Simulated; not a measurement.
# Molecular dynamics of C₂H₆FSi

C₂H₆FSi, multiplicity 2, computed with ROKS revPBE-d3bj/6-31G*.

The geometry comes from this level: PBE0-D4/def2-TZVP. Figures and captions count atoms from 1; the log counts them from 0 in places.

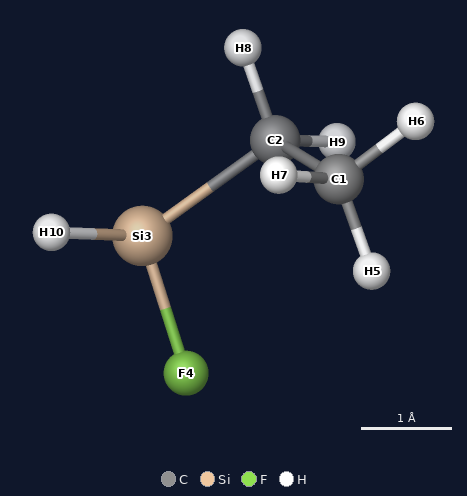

Figure 1. The starting structure (ball-and-stick view, seen at a tilt; atoms are numbered from 1 in the order of the input).

Input file
```yaml
crystal:
  periodic: [false, false, false]
  atoms:
    - {symbol: C, position_ang: [-0.451392, 1.041848, 0.038724]}
    - {symbol: C, position_ang: [-0.376910, -0.395280, 0.556655]}
    - {symbol: Si, position_ang: [0.919746, -1.416971, -0.324103]}
    - {symbol: F, position_ang: [0.601769, -1.395497, -1.903379]}
    - {symbol: H, position_ang: [-0.702883, 1.067273, -1.023498]}
    - {symbol: H, position_ang: [-1.213480, 1.613729, 0.574834]}
    - {symbol: H, position_ang: [0.501320, 1.562054, 0.164449]}
    - {symbol: H, position_ang: [-0.131070, -0.414540, 1.624665]}
    - {symbol: H, position_ang: [-1.345904, -0.894285, 0.457217]}
    - {symbol: H, position_ang: [2.281904, -0.819532, -0.162564]}
basis:
  gaussian: {orbitals: "6-31G*"}
magnetization: {spin_polarized: false, initial_magnetization: 1}
hamiltonian: {xc: {name: revPBE}, dispersion: d3bj}
md: {timestep: 2 fs, n_steps: 20, ensemble: nvt_langevin, temperature: 1000, initial_velocities: maxwell_boltzmann, friction: 0.01, seed: 386}
```

Run on 4 threads of Arm Neoverse V2, 23 GiB of memory available, shared host.

Launched with:
```bash
dft run in.yaml --threads 4 --pin off --events-out ev --progress --plain --max-ram 10444MiB
```

The program's output
```
Functional definition: revPBE
  name "revPBE"
  cite "Zhang & Yang, Phys. Rev. Lett. 80, 890 (1998) doi:10.1103/PhysRevLett.80.890"
  cite "Perdew, Burke & Ernzerhof, Phys. Rev. Lett. 77, 3865 (1996) doi:10.1103/PhysRevLett.77.3865"
  parameter kappa = 1.245
  parameter beta = 0.06672455060314922
  exchange = pbe_x(kappa = kappa, mu = beta*pi^2/3)
  correlation = pbe_c(beta = beta)
932 factors; their error is unknown
mean field evaluation 1: about -12754.7073 eV, gradient 5.9e1 eV
mean field evaluation 2: about -12733.4222 eV, gradient 1.0e2 eV
mean field evaluation 4: about -12762.7634 eV, gradient 2.3e0 eV
mean field evaluation 8: about -12762.7831 eV, gradient 1.7e-1 eV
mean field evaluation 16: about -12762.7067 eV, gradient 1.1e-4 eV
mean field -12762.70665483 eV, -469.0208186916 hartree, gradient 3.2e-5 eV, S^2 0.750000; 0 other end points of the search recorded, 0 dependent functions left out
the calculation of the forces begins
reference -12762.70669259 eV, -469.0208200793 hartree; 21, 20 occupied and 55, 56 virtual orbitals, 932 factors
md step     0: t =     0.00 fs  T =   900.0 K  F+E_penalty+E_count = -12763.19650244 eV  E_kin = 1.163340 eV  (34 SCF iters)
these checks for a lower state are left out or cut short: starts, cluster_reference, orbital_swaps, neighbouring_geometries, increment
932 factors; their error is unknown
mean field -12762.30143661 eV, -469.0059271968 hartree, gradient 1.2e-5 eV, S^2 0.750000; 0 other end points of the search recorded, 0 dependent functions left out
[... from here on the field's lines of each further geometry are left out, up to the last ...]
md step     1: t =     2.00 fs  T =   696.7 K  F+E_penalty+E_count = -12762.79007779 eV  E_kin = 0.900571 eV  (30 SCF iters, 5 dispersion substeps)
md step     2: t =     4.00 fs  T =   457.0 K  F+E_penalty+E_count = -12762.54646121 eV  E_kin = 0.590690 eV  (29 SCF iters, 5 dispersion substeps)
md step     3: t =     6.00 fs  T =   352.6 K  F+E_penalty+E_count = -12762.40705855 eV  E_kin = 0.455776 eV  (29 SCF iters, 5 dispersion substeps)
md step     4: t =     8.00 fs  T =   259.6 K  F+E_penalty+E_count = -12762.33123891 eV  E_kin = 0.335505 eV  (31 SCF iters, 5 dispersion substeps)
md step     5: t =    10.00 fs  T =   506.1 K  F+E_penalty+E_count = -12762.75074720 eV  E_kin = 0.654210 eV  (30 SCF iters, 5 dispersion substeps)
md step     6: t =    12.00 fs  T =   480.9 K  F+E_penalty+E_count = -12762.61045374 eV  E_kin = 0.621644 eV  (30 SCF iters, 5 dispersion substeps)
md step     7: t =    14.00 fs  T =   390.5 K  F+E_penalty+E_count = -12762.59840805 eV  E_kin = 0.504781 eV  (31 SCF iters, 5 dispersion substeps)
md step     8: t =    16.00 fs  T =   506.2 K  F+E_penalty+E_count = -12762.70986337 eV  E_kin = 0.654320 eV  (31 SCF iters, 5 dispersion substeps)
md step     9: t =    18.00 fs  T =   405.1 K  F+E_penalty+E_count = -12762.54018436 eV  E_kin = 0.523689 eV  (30 SCF iters, 5 dispersion substeps)
md step    10: t =    20.00 fs  T =   436.6 K  F+E_penalty+E_count = -12762.53042259 eV  E_kin = 0.564313 eV  (31 SCF iters, 5 dispersion substeps)
md step    11: t =    22.00 fs  T =   378.5 K  F+E_penalty+E_count = -12762.44674348 eV  E_kin = 0.489276 eV  (31 SCF iters, 5 dispersion substeps)
md step    12: t =    24.00 fs  T =   364.7 K  F+E_penalty+E_count = -12762.41543896 eV  E_kin = 0.471432 eV  (32 SCF iters, 5 dispersion substeps)
md step    13: t =    26.00 fs  T =   605.4 K  F+E_penalty+E_count = -12762.70983943 eV  E_kin = 0.782572 eV  (31 SCF iters, 5 dispersion substeps)
md step    14: t =    28.00 fs  T =   561.9 K  F+E_penalty+E_count = -12762.61138152 eV  E_kin = 0.726325 eV  (30 SCF iters, 5 dispersion substeps)
md step    15: t =    30.00 fs  T =   486.8 K  F+E_penalty+E_count = -12762.46496129 eV  E_kin = 0.629274 eV  (31 SCF iters, 5 dispersion substeps)
md step    16: t =    32.00 fs  T =   716.9 K  F+E_penalty+E_count = -12762.93058896 eV  E_kin = 0.926650 eV  (29 SCF iters, 5 dispersion substeps)
md step    17: t =    34.00 fs  T =   652.2 K  F+E_penalty+E_count = -12762.61631549 eV  E_kin = 0.843084 eV  (30 SCF iters, 5 dispersion substeps)
md step    18: t =    36.00 fs  T =   694.1 K  F+E_penalty+E_count = -12762.59505966 eV  E_kin = 0.897157 eV  (30 SCF iters, 5 dispersion substeps)
md step    19: t =    38.00 fs  T =   582.1 K  F+E_penalty+E_count = -12762.48335298 eV  E_kin = 0.752461 eV  (31 SCF iters, 5 dispersion substeps)
the calculation of the forces begins
reference -12761.84438119 eV, -468.9891307200 hartree; 21, 20 occupied and 55, 56 virtual orbitals, 932 factors
932 factors; their error is unknown
mean field evaluation 192: about -12750.3357 eV, gradient 4.7e1 eV
mean field -12761.84434506 eV, -468.9891293923 hartree, gradient 3.4e-5 eV, S^2 0.750000; 1 other end points of the search recorded, 0 dependent functions left out
the calculation of the forces begins
reference -12761.84438119 eV, -468.9891307200 hartree; 21, 20 occupied and 55, 56 virtual orbitals, 932 factors
md step    20: t =    40.00 fs  T =   488.5 K  F+E_penalty+E_count = -12762.33582650 eV  E_kin = 0.631475 eV  (39 SCF iters, 5 dispersion substeps)
```

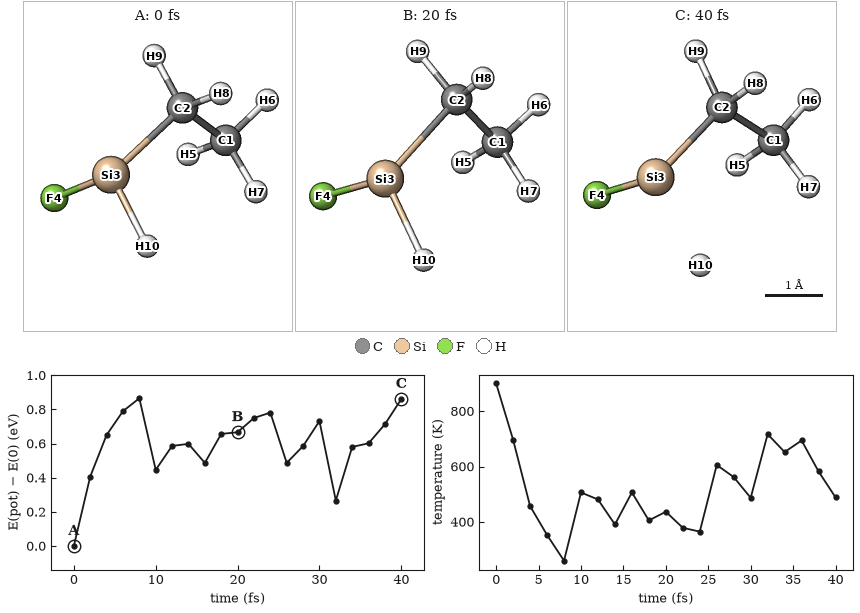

Figure 2. Frames of the molecular dynamics (ball-and-stick, seen at a tilt) above the curves, on which the letters mark them. The trajectory kept here has 21 frames over 40 fs. The temperature starts at 900 K, ranges from 260 to 900 K and averages 543 K over the second half. The potential energy ends 0.861 eV above its first value. After an unweighted best fit of the last frame on the first, the root-mean-square displacement is 0.20 Å, and H10 has moved furthest (0.42 Å).

```
Total energy: -12762.33586263 eV, -469.0071923298 hartree
Atom 0 at    -0.339190     1.116138    -0.065349 Å, force     0.550219    -1.944908    -1.047479 eV/Å
Atom 1 at    -0.302171    -0.367767     0.521625 Å, force    -3.244053     1.057031    -2.733800 eV/Å
Atom 2 at     0.983405    -1.468260    -0.258951 Å, force     1.729971     1.314830    -1.290310 eV/Å
Atom 3 at     0.449695    -1.644862    -1.800746 Å, force    -0.089110    -0.441437    -0.140374 eV/Å
Atom 4 at    -0.471444     1.058313    -1.152938 Å, force    -0.367253    -0.056398    -0.214162 eV/Å
Atom 5 at    -1.106554     1.723948     0.346198 Å, force    -1.234549     0.535920     0.689238 eV/Å
Atom 6 at     0.573066     1.666046     0.026773 Å, force     1.253315     0.304113     0.533833 eV/Å
Atom 7 at    -0.208827    -0.320808     1.526304 Å, force     0.943280     0.286922     4.040626 eV/Å
Atom 8 at    -1.431813    -0.740129     0.494057 Å, force     2.007415     0.107723    -0.597694 eV/Å
Atom 9 at     2.427224    -0.521046    -0.584221 Å, force    -1.549235    -1.163795     0.760121 eV/Å
Dipole moment:    -0.162060     0.114097     0.366445 e Å
```

Trajectory as extended XYZ (Å, eV, eV/Å), 10 of the 21 frames kept, from step=0 to step=20
```
10
Properties=species:S:1:pos:R:3:forces:R:3 step=0 time_fs=0.0 energy=-12763.19650 temperature=900.0
C    -0.4514    1.0418    0.0387   -0.0084   0.0921  -0.0353
C    -0.3769   -0.3953    0.5567   -0.0414  -0.0208   0.1525
Si    0.9197   -1.4170   -0.3241    0.2999  -0.4451   0.6454
F     0.6018   -1.3955   -1.9034   -0.2444  -0.0372  -1.1154
H    -0.7029    1.0673   -1.0235   -0.0805  -0.0054  -0.3683
H    -1.2135    1.6137    0.5748   -0.2803   0.2155   0.1959
H     0.5013    1.5621    0.1644    0.3340   0.1718   0.0432
H    -0.1311   -0.4145    1.6247    0.0532   0.0142   0.3725
H    -1.3459   -0.8943    0.4572   -0.3333  -0.1494  -0.0224
H     2.2819   -0.8195   -0.1626    0.3011   0.1641   0.1319
10
Properties=species:S:1:pos:R:3:forces:R:3 step=2 time_fs=4.0 energy=-12762.54646 temperature=457.0
C    -0.4397    1.0649    0.0443   -1.0419  -0.2632  -0.8103
C    -0.3916   -0.4583    0.5697   -0.3483   3.5788   2.6980
Si    0.9257   -1.3941   -0.3095    2.4232  -0.5045  -0.3593
F     0.5762   -1.4107   -1.9208   -0.0611   0.1277   0.1727
H    -0.6936    0.9306   -1.0382    0.1120   0.6701   0.3370
H    -1.2449    1.7540    0.5145    0.9547  -1.2317  -0.3741
H     0.5234    1.5871    0.1089    0.1831  -0.0506   0.0957
H    -0.2237   -0.2740    1.7356   -0.2019  -1.1889  -1.9433
H    -1.4177   -0.7949    0.3927   -0.0721  -0.6881   0.1883
H     2.5166   -0.7871   -0.1880   -1.9477  -0.4496  -0.0046
10
Properties=species:S:1:pos:R:3:forces:R:3 step=4 time_fs=8.0 energy=-12762.33124 temperature=259.6
C    -0.4348    1.0904    0.0467    1.3908  -1.9038  -1.6084
C    -0.4102   -0.4716    0.6087   -2.8499   2.5268  -3.7352
Si    0.9432   -1.3744   -0.3006    1.4673  -0.7970  -0.9420
F     0.5513   -1.4249   -1.9310    0.1552   0.2317   0.9149
H    -0.6553    0.9140   -1.0255    0.0236   0.5993  -0.0144
H    -1.1733    1.7703    0.4219   -0.8791   0.2426   0.8310
H     0.5621    1.5990    0.0803   -0.3672  -0.3930   0.2159
H    -0.2911   -0.3126    1.6055    0.4430  -0.4028   3.6576
H    -1.5300   -0.8121    0.3577    2.3467   0.0545   0.6333
H     2.5107   -0.8372   -0.2157   -1.7304  -0.1584   0.0474
10
Properties=species:S:1:pos:R:3:forces:R:3 step=7 time_fs=14.0 energy=-12762.59841 temperature=390.5
C    -0.4128    1.0820    0.0106   -1.2668  -0.0562   0.3514
C    -0.4627   -0.4136    0.6229    1.5492   1.2093   1.2549
Si    0.9749   -1.3625   -0.2962   -3.8537  -1.8113  -0.9464
F     0.5214   -1.4523   -1.9263    0.4059   0.2075   1.1284
H    -0.5974    1.0250   -1.0946   -0.0403  -0.1630   0.5423
H    -1.2268    1.7955    0.4320    1.1123  -1.0106  -0.3479
H     0.5730    1.5645    0.0991    0.0391  -0.0149   0.3721
H    -0.3007   -0.5248    1.8187   -0.2781   0.6036  -2.4505
H    -1.4444   -0.8357    0.4012   -0.1683  -0.3804  -0.1151
H     2.2728   -0.8926   -0.2513    2.5007   1.4160   0.2107
10
Properties=species:S:1:pos:R:3:forces:R:3 step=9 time_fs=18.0 energy=-12762.54018 temperature=405.1
C    -0.4110    1.0734   -0.0065    0.4331  -1.2560  -0.2687
C    -0.4757   -0.3556    0.6490   -1.2999  -1.6425  -4.6380
Si    0.9856   -1.3658   -0.2971   -0.8684  -0.1843  -0.7710
F     0.5045   -1.4747   -1.9228    0.4994   0.2192   1.2364
H    -0.5995    1.0850   -1.1198    0.1074  -0.4105   0.8535
H    -1.1269    1.6993    0.4516   -1.2781   1.1901   0.6699
H     0.5666    1.5327    0.1605    0.3754   0.1057   0.0579
H    -0.3177   -0.5524    1.6591    0.3437   0.5252   2.4214
H    -1.5332   -0.9450    0.3843    2.4661   1.4127   0.4304
H     2.4250   -0.7449   -0.2641   -0.7786   0.0404   0.0083
10
Properties=species:S:1:pos:R:3:forces:R:3 step=11 time_fs=22.0 energy=-12762.44674 temperature=378.5
C    -0.4121    1.0590   -0.0282    0.4777   0.9078   3.7390
C    -0.4976   -0.3232    0.6291    4.4146  -0.3177   0.0404
Si    0.9986   -1.3687   -0.2979    0.1756   0.4105  -0.3179
F     0.4882   -1.5057   -1.9039    0.4927   0.2622   1.0257
H    -0.5818    1.1053   -1.0664   -0.4239  -0.2605  -1.6610
H    -1.1612    1.6845    0.5399    0.4547   0.1444  -0.7275
H     0.6177    1.4785    0.1952   -0.8665  -0.0348  -0.2902
H    -0.3088   -0.4793    1.7369   -0.0410   0.9258  -0.8400
H    -1.3270   -0.8792    0.4180   -2.9084  -1.5628  -0.8878
H     2.5439   -0.6613   -0.2658   -1.7755  -0.4748  -0.0807
10
Properties=species:S:1:pos:R:3:forces:R:3 step=13 time_fs=26.0 energy=-12762.70984 temperature=605.4
C    -0.4068    1.0477   -0.0175   -1.4838   1.4293  -0.4236
C    -0.4688   -0.3043    0.5961    0.4859  -3.5884   0.7839
Si    1.0169   -1.3785   -0.2952   -0.8506   0.2024   0.0276
F     0.4830   -1.5363   -1.8764    0.4503   0.1796   0.6855
H    -0.6150    1.0722   -1.1578    0.3088  -0.0672   1.6203
H    -1.1605    1.7062    0.5409    0.6969  -0.2316  -0.8956
H     0.5943    1.4161    0.2054    0.3258   0.7095  -0.2612
H    -0.2983   -0.3411    1.7587   -0.3239   0.2236  -1.8666
H    -1.3937   -0.9669    0.3524    1.0379   1.1814   0.4255
H     2.4234   -0.6974   -0.2766   -0.6472  -0.0387  -0.0957
10
Properties=species:S:1:pos:R:3:forces:R:3 step=16 time_fs=32.0 energy=-12762.93059 temperature=716.9
C    -0.4036    1.0664   -0.0210    0.8150   1.1237   0.1650
C    -0.4102   -0.3359    0.5500    1.1832   0.1726   0.6304
Si    1.0197   -1.4162   -0.2801   -2.3797  -0.2299  -0.2127
F     0.4755   -1.5791   -1.8454    0.1892  -0.1451   0.4346
H    -0.5699    1.0501   -1.0752   -0.1473   0.0983  -1.3364
H    -1.1231    1.8055    0.4043   -0.0172  -0.5452   0.1726
H     0.6091    1.5075    0.1501   -0.3320   0.0234  -0.1699
H    -0.2801   -0.1446    1.6277    0.0933  -0.8420   0.2841
H    -1.3447   -0.8434    0.3855   -0.8166  -0.4954  -0.0523
H     2.2551   -0.7036   -0.4104    1.4122   0.8397   0.0846
10
Properties=species:S:1:pos:R:3:forces:R:3 step=18 time_fs=36.0 energy=-12762.59506 temperature=694.1
C    -0.3751    1.0844   -0.0368    0.3203   1.3841  -1.9717
C    -0.3541   -0.3619    0.5210   -0.9067   1.7326   3.2526
Si    0.9997   -1.4440   -0.2676    1.0621   1.2579  -1.0213
F     0.4629   -1.6100   -1.8259    0.0452  -0.2978   0.2978
H    -0.5373    1.0456   -1.1784    0.0654   0.1345   1.2638
H    -1.1429    1.8399    0.3719    0.5844  -1.3430  -0.1594
H     0.6175    1.6202    0.0790   -0.6003  -0.6009   0.0437
H    -0.2637   -0.1589    1.6993    0.3763  -0.9489  -1.9102
H    -1.4000   -0.7501    0.4853    0.4971  -0.3885  -0.4337
H     2.4198   -0.5645   -0.5322   -1.4438  -0.9300   0.6386
10
Properties=species:S:1:pos:R:3:forces:R:3 step=20 time_fs=40.0 energy=-12762.33583 temperature=488.5
C    -0.3392    1.1161   -0.0653    0.5502  -1.9449  -1.0475
C    -0.3022   -0.3678    0.5216   -3.2441   1.0570  -2.7338
Si    0.9834   -1.4683   -0.2590    1.7300   1.3148  -1.2903
F     0.4497   -1.6449   -1.8007   -0.0891  -0.4414  -0.1404
H    -0.4714    1.0583   -1.1529   -0.3673  -0.0564  -0.2142
H    -1.1066    1.7239    0.3462   -1.2345   0.5359   0.6892
H     0.5731    1.6660    0.0268    1.2533   0.3041   0.5338
H    -0.2088   -0.3208    1.5263    0.9433   0.2869   4.0406
H    -1.4318   -0.7401    0.4941    2.0074   0.1077  -0.5977
H     2.4272   -0.5210   -0.5842   -1.5492  -1.1638   0.7601
```

Summary

- outcome: finished
- mean temperature over the second half: 543 K
- trajectory: 20 steps, 40 fs
- ensemble: nvt_langevin
- temperature in the input: 1000 K
- time step: 2 fs
- potential energy (last step): −12762.3359 eV
- mean-field energy (last step): −12761.8444 eV
- dispersion energy (last step): −0.4915 eV
- ⟨S²⟩ (last step): 0.750
- SCF solution under orbital rotations (last step): stable
- largest force (length of the vector) (last step): 4.372 eV/Å
- dipole moment (last step): 2.00 D
- wall time: 19 s (CPU time 68 s)
- peak memory: 0.14 GiB

Remarks

So short a trajectory is not equilibrated. The logged temperature at the start can lie below the typed one, since it is counted over all degrees of freedom. The temperature stays far from the 1000 K of the thermostat over the second half: the run isn't equilibrated.
